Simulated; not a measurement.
## Run report: Al, single-point calculation

System: Al (1 atom in the cell).
Method: DFT LDA, scalar-relativistic, plane waves, PAW, no spin polarisation.

The structure derives from a Materials Project entry. Figures and captions count atoms from 1; the log counts them from 0 in places.

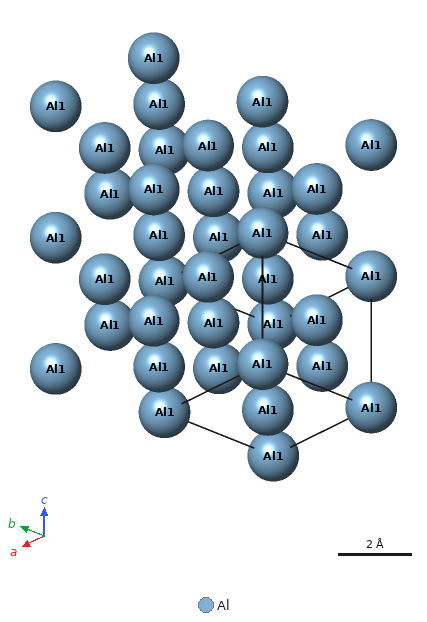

Fig. 1: The structure as given in the input (spheres-only view of the cell 4 times as large as that of the calculation, set on its symmetry axes, repeated 1 × 2 × 2, seen at an oblique angle; atoms are numbered from 1 in the order of the input).

### The input
```yaml
crystal:
  lattice:
    - [0.0, 2.01946485, 2.01946485]
    - [2.01946485, 0.0, 2.01946485]
    - [2.01946485, 2.01946485, 0.0]
  atoms:
    - { symbol: Al, position: [0.0, 0.0, 0.0] }
basis:
  ecutwfc: 420
kpoints:
  mp_grid: { grid: [8, 8, 8] }
hamiltonian:
  xc: lda
scf:
  occupations: { method: gaussian, width: 0.1 }
output:
  forces: true
  stress: true
  eigenvalues: true
```

Machine: 4 threads of AMD EPYC (Zen 5), 32 GiB of memory available, shared host.

Launch command:
```bash
dft run input.yaml --threads 4 --pin off --max-ram 8192MiB --backend cpu --events-out ev --progress --plain --runs-dir out
```

### The program's output
```
Engine: dft, x86_64-unknown-linux-gnu
Pseudopotentials: kind: paw
Pseudopotential: Al, paw, valence charge 3, recommended cutoff 420 eV (normal), Al.paw
Functional definition: SPW92
  exchange = slater_x
  correlation = pw_c
Crystal: 1 atoms, lattice volume = 16.472 Å³
Basis set: ecut = 420 eV, 331 PW (Γ)
Bands: 6, of which v1, the nominal top of the filled ones, is band 2 counted from 1 (1 counted from 0)
Symmetry: 48 space group operations
Space group: Fm-3m (ITA 225), of the structure as read, at distance tolerance 2.5e-5 Å
k-points: 29 of 512
Non-local potential: Al, projectors of the file, l = 0: 2, l = 1: 2, l = 2: 1
PAW form: soft (Blöchl's): semilocal exchange-correlation on the pseudo side does not see the compensation charge
PAW frozen core: Al, regenerated for the run's functional, and the local potential with it (the file was generated under x = pbe(κ = 0.804, μ = 0.2195149727645171), c = pbe(β = 0.06672455060314922))
PAW one-centre angular grid: Al, 110 points (default); XC on 64 Gauss nodes
Initial density: superposition of atomic densities (neutral atoms: chi_scale 0, normalization atom), corrected by the library's trained network
Initial wavefunctions: pseudopotential atomic-orbital guess
Functional: x = slater, c = lda
SCF iter   1: F=—  HF=-512.867451 eV  |F-HF|=—  |Δ(HF+E_count)|=         —  Δρ=3.48e-3  dr2=2.03e-3  ethr=1.77e-3  ⟨swp⟩=4.7  Hψ=1517  notcnv=0
preconditioner: auto → none  [insulator: Δε(μ)=0.442 eV  Ē_g=13.134 eV  σ=0.100 eV  W_gap=0.86  n_scr=0 (ndim 8)  ℏωp=15.8 eV  f_vac=0.000  D(μ)=0.61/eV (n_scr^D=0)  ε∞_Penn≈2.5]
SCF iter   2: F=—  HF=-512.866756 eV  |F-HF|=—  |Δ(HF+E_count)|=   6.95e-4  Δρ=1.55e-3  dr2=3.94e-4  ethr=6.77e-5  ⟨swp⟩=1.0  Hψ=406  notcnv=0
SCF iter   3: F=—  HF=-512.866599 eV  |F-HF|=—  |Δ(HF+E_count)|=   1.58e-4  Δρ=4.12e-5  dr2=1.26e-7  ethr=1.31e-5  ⟨swp⟩=1.9  Hψ=195  notcnv=0
SCF iter   4: F=—  HF=-512.866599 eV  |F-HF|=—  |Δ(HF+E_count)|=   1.89e-7  Δρ=4.76e-6  dr2=1.38e-9  ethr=4.19e-9  ⟨swp⟩=1.3  Hψ=172  notcnv=0
iter 5 did not close the SCF: its close was put off for the readings that it lacked (scf_convergence_deferred on its scf_iter line)
SCF iter   5: F=-512.866599 eV  HF=-512.866599 eV  |F-HF|=3.18e-12  |Δ(HF+E_count)|=   1.05e-9  Δρ=2.28e-7  dr2=2.94e-12  ethr=4.59e-11  ⟨swp⟩=2.1  Hψ=201  notcnv=0
SCF iter   6: F=-512.866599 eV  HF=-512.866599 eV  |F-HF|=1.14e-13  |Δ(HF+E_count)|=  3.87e-12  Δρ=1.20e-8  dr2=1.88e-14  ethr=1.00e-12  ⟨swp⟩=2.4  Hψ=620  notcnv=0
SCF 1 converged in 6 iterations: F = -512.866599 eV  dr2 = 1.88e-14
  greatest PAW one-centre occupation: 0.456 electrons in one spin orbital (limit 2), on the Al atom at site 0 (counted from 0), in its partial waves of l = 0
```

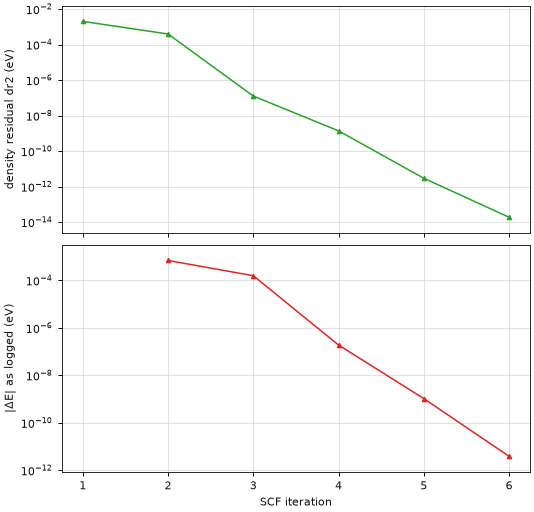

Fig. 2: Convergence of the self-consistent field: density residual dr2 and size of the energy change against the SCF iteration. The residual falls at every step.

```
SCF converged after 6 iterations
Free energy (F): -512.866599 eV
Harris-Foulkes:  -512.866599 eV  (|F-HF|=1.14e-13)
Internal energy: -512.863519 eV  (E = F + TS)
E sigma→0 (E₀):  -512.865059 eV
Entropy (-TS):   -0.003080 eV (-3.080 meV/atom)
Fermi energy:    7.815667 eV
--- Per-component energies (eV) ---
  E_band       = 10.045835
  E_kinetic    = 22.889492
  E_local      = 9.283237  (includes V_loc(G=0)·N_el)
  E_nonlocal   = 10.939598
  E_hartree    = 0.106143
  E_xc         = -39.339466
  E_vxc        = -29.304243  (∫ρ·V_xc dr)
  E_paw        = -443.241186  (= ΣΔE_a)
  E_vpaw       = -3.974530  (= ΣTr[D̂ρ^β])
  E_aug_tail   = -0.000004  (compensation charges beyond the density's cutoff)
  E_ewald      = -73.557049
  E_core_change = 0.055717  (= ΣΔE_core)
  E_smearing   = -0.003080  (= −TS)
  E_closure    = -0.000000  (closes the sum)
  Σ components = -512.866599   (vs F -512.866599, Δ=0.00e0)
--- Forces (eV/Å), atoms counted from 1 ---
  atom   1  Al    -0.00000000     0.00000000    -0.00000000
  max |Σ_I F_I| component: 1.36e-31 eV/Å
--- Stress (GPa, compression-positive) ---
       -3.150087      -0.000000      -0.000000
       -0.000000      -3.150087      -0.000000
        0.000000      -0.000000      -3.150087
  P = ⅓ Tr σ = -3.1501 GPa (-31.501 kbar)
--- Band table (eV; the first three rows and the last of 29) ---
  k-point 0: bands = ["-3.3519", "20.2245", "20.2245", "20.2245", "21.6733", "21.6733"]
  k-point 1: bands = ["-2.9282", "16.0093", "19.2960", "19.2960", "22.3905", "23.1630"]
  k-point 2: bands = ["-1.6649", "11.1751", "18.5437", "18.5437", "22.0653", "22.3074"]
  k-point 28: bands = ["6.9304", "6.9304", "7.9598", "8.7568", "23.4338", "23.4338"]
```

### Summary

```json
{"quantity": "outcome", "value": "converged"}
{"quantity": "space group (tolerance 0.01 Å)", "value": "Fm-3m (225)"}
{"quantity": "electrons treated", "value": "3"}
{"quantity": "free energy", "value": "−512.8666 eV"}
{"quantity": "Fermi energy", "value": "7.816 eV"}
{"quantity": "gap on the k-point mesh", "value": "none (metallic)"}
{"quantity": "pressure", "value": "−3.15 GPa"}
{"quantity": "largest force (length of the vector)", "value": "under 0.001 eV/Å"}
{"quantity": "peak memory", "value": "0.3 GiB"}
```

The LDA single point behind this took 0.12 s of wall time on 4 threads of AMD EPYC 9R45 (Zen 5). The machine was shared with other jobs. The program was a development build.
